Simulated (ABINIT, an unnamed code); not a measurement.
## SiC (Moissanite 3C): elastic constants by linear response

How stiff is SiC (Moissanite 3C), and how do its ions respond?

Calculated with ABINIT 10.8.3; DFT LDA, scalar-relativistic, plane waves, PseudoDojo norm-conserving pseudopotentials.

**Measured values to reproduce.**

For SiC, 3C polytype (zincblende) (single crystals from silicon oxide and carbon black reaction at 2800 K, annealed in air), “On melting of silicon carbide under pressure” (2012, arxiv:1210.3244) quotes earlier work: lattice constant a (a of cubic 3C-SiC starting crystals) 4.357 Å [Starting-material characterisation; no method, uncertainty or temperature given].

“Infrared properties of SiC particles” (1999, arxiv:astro-ph/9903031) quotes from earlier work for SiC, 3C (beta, cubic zinc blende) (literature average; scatter up to 0.2): ε∞ (high-frequency dielectric constant) 6.49 [average of published experimental values; polytype label garbled in the row, 3C inferred …].

For SiC, 3C zinc blende (undoped polycrystalline, with stacking faults), “Role of Spin, Phonon and Plasmon Dynamics on Ferromagnetism in Cr doped 3C-SiC” (2018, arxiv:1810.03146) gives, by Raman scattering, 488 nm: Raman mode (TO at Gamma) 796 cm⁻¹ [overlaps with a disorder-induced band at 789 cm-1; sample has stacking faults …].

“Optical properties of silicon carbide for astrophysical applications I. New laboratory infrared reflectance spectra and optical constants” (2008, arxiv:0803.1210) reports for SiC, 3C (zinc blende), by FTIR reflectance, classical dispersion analysis (high-purity CVD 3C-SiC wafer, 292 K): infrared mode (TO at Gamma) about 797.5 cm⁻¹ [TO position from reflectance band and dispersion fit; imperfect surface polish].

## (1) The starting structure

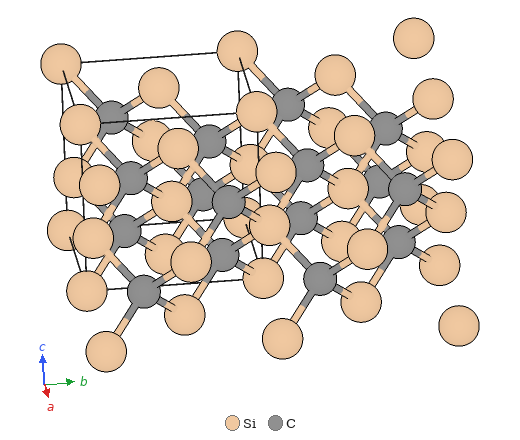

The starting structure, seen slightly off an axis (silicon light orange, carbon grey). 2×2×1 cells are drawn. This picture shows the conventional cell, with its axes. Bonds to atoms that aren't drawn are left out. Some periodic images of atoms are drawn too.

Structure file:

```cif
data_structure
_symmetry_space_group_name_H-M 'F-43m'
_symmetry_Int_Tables_number 216
_cell_length_a 4.3580
_cell_length_b 4.3580
_cell_length_c 4.3580
_cell_angle_alpha 90.000
_cell_angle_beta 90.000
_cell_angle_gamma 90.000
_cell_volume 82.77
loop_
_atom_site_label
_atom_site_type_symbol
_atom_site_symmetry_multiplicity
_atom_site_Wyckoff_symbol
_atom_site_fract_x
_atom_site_fract_y
_atom_site_fract_z
_atom_site_occupancy
Si1 Si 4 a 0.00000 0.00000 0.00000 1
C1 C 4 d 0.25000 0.25000 0.75000 1
```

## (2) A probe with smearing

A first run with smearing and empty bands tells whether the crystal has a gap, which decides between fixed occupations and smearing later on.

File probe.abi:

```
# ground state
tolvrs 1.0d-08
prtden 1
prtwf 1

# basis, mesh and filling
ecut 48.0
ecutsm 3.0
ngkpt 8 8 8
nshiftk 1
shiftk 0.0 0.0 0.0
istwfk *1
occopt 7
tsmear 0.005
nband 9
nstep 100
diemac 9.0
prtebands 0
prtgsr 0
useylm 1

# cell and atoms
acell 5.82332589 5.82332589 5.82332589
rprim 
    -0.7071067812 0.0 0.7071067812
    0.0 0.7071067812 0.7071067812
    -0.7071067812 0.7071067812 0.0
ntypat 2
znucl 14 6
natom 2
typat 1 2
xred 
    0.0 0.0 0.0
    0.25 0.25 0.25
pp_dirpath "./pseudo"
pseudos "Si.upf, C.upf"
```

Command:

```bash
> OMP_NUM_THREADS=1 mpirun -n 4 abinit probe.abi > probe.log
```

Numbers of over 12 decimals in the logs are rounded to 6 here.

probe.abo, the main output file:

```text
[banners, grids, parts of the stress and lines that vanish by symmetry left out]
- input  file    -> probe.abi
- output file    -> probe.abo
- root for input  files -> probei
[...]
Symmetries : space group F-4 3 m (#216); Bravais cF (face-center cubic)
[...]
mpw =        2252          nfft =       64000          nkpt =          29
[...]
== DATASET  1 ==================================================================
[...]
cutoff_energies: {ecut:  48.0, pawecutdg:  -1.0, }
[...]
ETOT  1  -10.200995628022    -1.020E+01 1.157E-01 8.039E+02
 ETOT  2  -10.256045671064    -5.505E-02 4.962E-03 4.616E+02
 ETOT  3  -10.316492677506    -6.045E-02 3.114E-03 2.606E-01
 ETOT  4  -10.316536070085    -4.339E-05 1.170E-03 4.956E-03
 ETOT  5  -10.316536537502    -4.674E-07 1.837E-04 2.761E-04
 ETOT  6  -10.316536569049    -3.155E-08 7.183E-05 9.011E-06
 ETOT  7  -10.316536570261    -1.212E-09 1.999E-05 1.025E-07
 ETOT  8  -10.316536570275    -1.391E-11 5.757E-06 2.185E-11
 At SCF step    8       vres2   =  2.18E-11 < tolvrs=  1.00E-08 =>converged.
[...]
sigma(1 1)=  1.65577104E-04  sigma(3 2)=  0.00000000E+00
  sigma(2 2)=  1.65577104E-04  sigma(3 1)=  0.00000000E+00
  sigma(3 3)=  1.65577104E-04  sigma(2 1)=  0.00000000E+00
[...]
convergence: {deltae: -1.391E-11, res2:  2.185E-11, residm:  5.757E-06, diffor: null, }
etotal    :  -1.03165366E+01
[...]
sigma(1 1)=  1.65577104E-04  sigma(3 2)=  0.00000000E+00
  sigma(2 2)=  1.65577104E-04  sigma(3 1)=  0.00000000E+00
  sigma(3 3)=  1.65577104E-04  sigma(2 1)=  0.00000000E+00
[...]
- sigma(1 1)=  4.87144657E+00  sigma(3 2)=  0.00000000E+00
- sigma(2 2)=  4.87144657E+00  sigma(3 1)=  0.00000000E+00
- sigma(3 3)=  4.87144657E+00  sigma(2 1)=  0.00000000E+00
[...]
fcart     -0.0000000000E+00 -0.0000000000E+00 -0.0000000000E+00
           strten      1.6557710353E-04  1.6557710353E-04  1.6557710353E-04
================================================================================

[key lines of the parts left out:]
pressure_GPa:  -4.8714E+00
```

It took 14 s on 4 MPI ranks of AMD EPYC (Zen 3), shared host; 54 s of CPU time.

This step gave:

```yaml
volume_per_atom: 10.35 Å³
pressure: -4.871 GPa
gap_on_the_k_mesh: 1.328 eV
```

A gap of 1.3 eV opens on this mesh, so the crystal is taken as an insulator.

## (3) Relaxation

The harmonic expansion needs vanishing forces, and a free crystal bears no stress, so cell and atoms are brought to rest. Stress is more sensitive to the basis than forces are: the last 3 Ha under the cutoff are smoothed with ecutsm.

File relax.abi:

```
# relaxation
ionmov 2
optcell 2
dilatmx 1.08
ntime 40
tolmxf 1.0d-05
tolvrs 1.0d-14
prtwf 0
prtden 0
chksymtnons 0

# basis, mesh and filling
ecut 48.0
ecutsm 3.0
ngkpt 10 10 10
nshiftk 1
shiftk 0.0 0.0 0.0
istwfk *1
occopt 1
nband 4
nstep 100
diemac 9.0
prtebands 0
prtgsr 0
useylm 1

# cell and atoms
acell 5.82332589 5.82332589 5.82332589
rprim 
    -0.7071067812 0.0 0.7071067812
    0.0 0.7071067812 0.7071067812
    -0.7071067812 0.7071067812 0.0
ntypat 2
znucl 14 6
natom 2
typat 1 2
xred 
    0.0 0.0 0.0
    0.25 0.25 0.25
pp_dirpath "./pseudo"
pseudos "Si.upf, C.upf"
```

Command:

```bash
> OMP_NUM_THREADS=1 mpirun -n 4 abinit relax.abi > relax.log
```

relax.abo, the main output file:

```text
[banners, grids, parts of the stress and lines that vanish by symmetry left out]
- input  file    -> relax.abi
- output file    -> relax.abo
- root for input  files -> relaxi
[...]
Symmetries : space group F-4 3 m (#216); Bravais cF (face-center cubic)
[...]
mpw =        2818          nfft =       64000          nkpt =          47
[...]
== DATASET  1 ==================================================================
[...]
cutoff_energies: {ecut:  48.0, pawecutdg:  -1.0, }
[...]
ETOT  1  -10.216176489293    -1.022E+01 1.890E-01 7.021E+02
 ETOT  2  -10.273713446025    -5.754E-02 2.104E-05 3.263E+02
 ETOT  3  -10.316460141704    -4.275E-02 6.862E-04 9.530E-01
 ETOT  4  -10.316574202783    -1.141E-04 1.412E-06 1.917E-02
 ETOT  5  -10.316575842716    -1.640E-06 2.493E-08 2.425E-04
[...]
At SCF step   11       vres2   =  8.83E-16 < tolvrs=  1.00E-14 =>converged.
[...]
sigma(1 1)=  1.65754820E-04  sigma(3 2)=  0.00000000E+00
  sigma(2 2)=  1.65754820E-04  sigma(3 1)=  0.00000000E+00
  sigma(3 3)=  1.65754820E-04  sigma(2 1)=  0.00000000E+00
[...]
convergence: {deltae: -1.101E-13, res2:  8.833E-16, residm:  1.809E-19, diffor: null, }
etotal    :  -1.03165759E+01
[...]
ETOT  1  -10.316382316552    -1.032E+01 1.783E-03 3.620E+00
[...]
At SCF step    9       vres2   =  8.48E-17 < tolvrs=  1.00E-14 =>converged.
[...]
sigma(1 1)=  5.62069950E-05  sigma(3 2)=  0.00000000E+00
  sigma(2 2)=  5.62069950E-05  sigma(3 1)=  0.00000000E+00
  sigma(3 3)=  5.62069950E-05  sigma(2 1)=  0.00000000E+00
[...]
convergence: {deltae: -7.105E-14, res2:  8.479E-17, residm:  6.955E-19, diffor: null, }
etotal    :  -1.03168073E+01
[...]
ETOT  1  -10.316728566559    -1.032E+01 4.698E-06 9.178E-01
[...]
At SCF step    9       vres2   =  3.79E-17 < tolvrs=  1.00E-14 =>converged.
[...]
sigma(1 1)= -1.41309462E-06  sigma(3 2)=  0.00000000E+00
  sigma(2 2)= -1.41309462E-06  sigma(3 1)=  0.00000000E+00
  sigma(3 3)= -1.41309462E-06  sigma(2 1)=  0.00000000E+00
[...]
convergence: {deltae: -9.592E-14, res2:  3.794E-17, residm:  1.507E-19, diffor: null, }
etotal    :  -1.03168357E+01
[...]
ETOT  1  -10.316835699048    -1.032E+01 5.259E-12 5.482E-04
[...]
ETOT  6  -10.316835763059    -2.949E-13 5.958E-17 1.677E-13
 ETOT  7  -10.316835763059    -6.040E-14 5.322E-19 6.475E-15
 At SCF step    7       vres2   =  6.47E-15 < tolvrs=  1.00E-14 =>converged.
[...]
sigma(1 1)=  1.13379374E-08  sigma(3 2)=  0.00000000E+00
  sigma(2 2)=  1.13379374E-08  sigma(3 1)=  0.00000000E+00
  sigma(3 3)=  1.13379374E-08  sigma(2 1)=  0.00000000E+00
[...]
convergence: {deltae: -6.040E-14, res2:  6.475E-15, residm:  5.322E-19, diffor: null, }
etotal    :  -1.03168358E+01
[...]
At Broyd/MD step   4, gradients are converged :
[...]
sigma(1 1)=  1.13379374E-08  sigma(3 2)=  0.00000000E+00
  sigma(2 2)=  1.13379374E-08  sigma(3 1)=  0.00000000E+00
  sigma(3 3)=  1.13379374E-08  sigma(2 1)=  0.00000000E+00
[...]
- sigma(1 1)=  3.33573636E-04  sigma(3 2)=  0.00000000E+00
- sigma(2 2)=  3.33573636E-04  sigma(3 1)=  0.00000000E+00
- sigma(3 3)=  3.33573636E-04  sigma(2 1)=  0.00000000E+00
[...]
fcart     -0.0000000000E+00 -0.0000000000E+00 -0.0000000000E+00
           strten      1.1337937426E-08  1.1337937427E-08  1.1337937427E-08
================================================================================

[key lines of the parts left out:]
pressure_GPa:  -3.3357E-04
Total energy (etotal) [Ha]= -1.03168357630595E+01
```

It took 43 s on 4 MPI ranks; 2.7 min of CPU time.

Relaxation path:

```csv
step,energy less that of the first step (eV),largest force (eV/Å),volume (Å³)
1,0.0000,0.0000,20.69
2,-0.0063,0.0000,20.38
3,-0.0071,0.0000,20.23
4,-0.0071,0.0000,20.24
```

```
conventional cell, symmetrised  before  after  change
                         a (Å)   4.358  4.326  -0.7 %
                         b (Å)   4.358  4.326  -0.7 %
                         c (Å)   4.358  4.326  -0.7 %
              volume (Å³/atom)   10.35  10.12  -2.2 %
```

The relaxed structure:

```xyz
2
Lattice="-2.1629 0.0000 2.1629 0.0000 2.1629 2.1629 -2.1629 2.1629 0.0000" Properties=species:S:1:pos:R:3 pbc="T T T"
Si    0.0000    0.0000    0.0000
C    -1.0814    1.0814    1.0814
```

Read from the output:

- volume per atom: 10.12 Å³
- pressure: -3.34e-4 GPa

The volume changes by -2.2 % in this run and stands -2.2 % from the first cell.

## (4) Ground state

First-order wavefunctions inherit every error of the ground state, hence the very tight tolvrs. The mesh is shifted off Γ, since shifted meshes converge sums over the zone faster. ecutsm smooths the kinetic energy at the cutoff, which the strain response needs since the basis changes with the cell.

File gs.abi:

```
# ground state
tolvrs 1.0d-16
prtden 1
prtwf 1

# basis, mesh and filling
ecut 48.0
ecutsm 3.0
ngkpt 8 8 8
nshiftk 4
shiftk 
    0.5 0.5 0.5
    0.5 0.0 0.0
    0.0 0.5 0.0
    0.0 0.0 0.5
istwfk *1
occopt 1
nband 4
nstep 100
diemac 9.0
prtebands 0
prtgsr 0
useylm 1

# cell and atoms
acell 5.780195898 5.780195898 5.780195898
rprim 
    -0.7071067812 0.0 0.7071067812
    0.0 0.7071067812 0.7071067812
    -0.7071067812 0.7071067812 0.0
ntypat 2
znucl 14 6
natom 2
typat 1 2
xred 
    0.0 0.0 0.0
    0.25 0.25 0.25
pp_dirpath "./pseudo"
pseudos "Si.upf, C.upf"
```

Command:

```bash
> OMP_NUM_THREADS=1 mpirun -n 4 abinit gs.abi > gs.log
```

gs.abo, the main output file:

```text
[banners, grids, parts of the stress and lines that vanish by symmetry left out]
- input  file    -> gs.abi
- output file    -> gs.abo
- root for input  files -> gsi
[...]
Symmetries : space group F-4 3 m (#216); Bravais cF (face-center cubic)
[...]
mpw =        2187          nfft =       64000          nkpt =          60
[...]
== DATASET  1 ==================================================================
[...]
cutoff_energies: {ecut:  48.0, pawecutdg:  -1.0, }
[...]
ETOT  1  -10.216098694671    -1.022E+01 2.843E-01 7.127E+02
 ETOT  2  -10.276459824854    -6.036E-02 3.452E-05 3.123E+02
 ETOT  3  -10.316714282605    -4.025E-02 6.185E-04 1.065E+00
 ETOT  4  -10.316840530572    -1.262E-04 1.411E-06 1.496E-02
 ETOT  5  -10.316841780292    -1.250E-06 1.946E-08 2.881E-04
[...]
ETOT 11  -10.316841810570    -5.151E-14 1.609E-19 1.186E-15
 ETOT 12  -10.316841810570    -3.908E-14 2.194E-21 1.014E-17
 At SCF step   12       vres2   =  1.01E-17 < tolvrs=  1.00E-16 =>converged.
[...]
sigma(1 1)=  6.25206689E-08  sigma(3 2)=  0.00000000E+00
  sigma(2 2)=  6.25206689E-08  sigma(3 1)=  0.00000000E+00
  sigma(3 3)=  6.25206689E-08  sigma(2 1)=  0.00000000E+00
[...]
convergence: {deltae: -3.908E-14, res2:  1.014E-17, residm:  2.194E-21, diffor: null, }
etotal    :  -1.03168418E+01
[...]
sigma(1 1)=  6.25206689E-08  sigma(3 2)=  0.00000000E+00
  sigma(2 2)=  6.25206689E-08  sigma(3 1)=  0.00000000E+00
  sigma(3 3)=  6.25206689E-08  sigma(2 1)=  0.00000000E+00
[...]
- sigma(1 1)=  1.83942159E-03  sigma(3 2)=  0.00000000E+00
- sigma(2 2)=  1.83942159E-03  sigma(3 1)=  0.00000000E+00
- sigma(3 3)=  1.83942159E-03  sigma(2 1)=  0.00000000E+00
[...]
fcart     -0.0000000000E+00 -0.0000000000E+00 -0.0000000000E+00
           strten      6.2520668934E-08  6.2520668934E-08  6.2520668935E-08
================================================================================

[key lines of the parts left out:]
pressure_GPa:  -1.8394E-03
```

Run time: 19 s. Hardware: 4 MPI ranks.

Numbers from this step:

- pressure: -0.001839 GPa

The cell stands at -0.0018 GPa, close enough for phonons.

## (5) Empty bands

Empty bands on the ground state's density check that the gap assumed so far is there in this cell.

File gap.abi:

```
# empty bands on the ground state's density
iscf -2
getden_filepath "gso_DEN"
tolwfr 1.0d-12
nbdbuf 2
prtwf 0

# basis, mesh and filling
ecut 48.0
ecutsm 3.0
ngkpt 12 12 12
nshiftk 1
shiftk 0.0 0.0 0.0
istwfk *1
occopt 1
nband 8
nstep 100
diemac 9.0
prtebands 0
prtgsr 0
useylm 1

# cell and atoms
acell 5.780195898 5.780195898 5.780195898
rprim 
    -0.7071067812 0.0 0.7071067812
    0.0 0.7071067812 0.7071067812
    -0.7071067812 0.7071067812 0.0
ntypat 2
znucl 14 6
natom 2
typat 1 2
xred 
    0.0 0.0 0.0
    0.25 0.25 0.25
pp_dirpath "./pseudo"
pseudos "Si.upf, C.upf"
```

Command:

```bash
> OMP_NUM_THREADS=1 mpirun -n 4 abinit gap.abi > gap.log
```

gap.abo, the main output file:

```text
[banners, grids, parts of the stress and lines that vanish by symmetry left out]
- input  file    -> gap.abi
- output file    -> gap.abo
- root for input  files -> gapi
[...]
Symmetries : space group F-4 3 m (#216); Bravais cF (face-center cubic)
[...]
mpw =        2200          nfft =       64000          nkpt =          72
[...]
== DATASET  1 ==================================================================
[...]
cutoff_energies: {ecut:  48.0, pawecutdg:  -1.0, }
[...]
-outvars: echo values of variables after computation
            acell      5.7801958980E+00  5.7801958980E+00  5.7801958980E+00 Bohr
================================================================================
```

Run time: 19 s. Hardware: 4 MPI ranks; 69 s of CPU time.

Read from the output:

* gap on the k-mesh: 1.311 eV

In this cell the gap on the mesh is 1.3 eV, indirect (smallest direct 4.6 eV), so fixed occupations hold.

[end of part 1 of 4]

[Host names and launcher messages were left out of these logs when they were recorded.]

[Logs are printed without paths, hosts, clocks, repeated set-up lines and the standing remarks that a program may print on its own settings, such as how far it seeks lower states.]

[Hosts, paths, dates, database ids (printed as entryN), source tags and the programs' standing remarks are cut or masked in the printed files.]
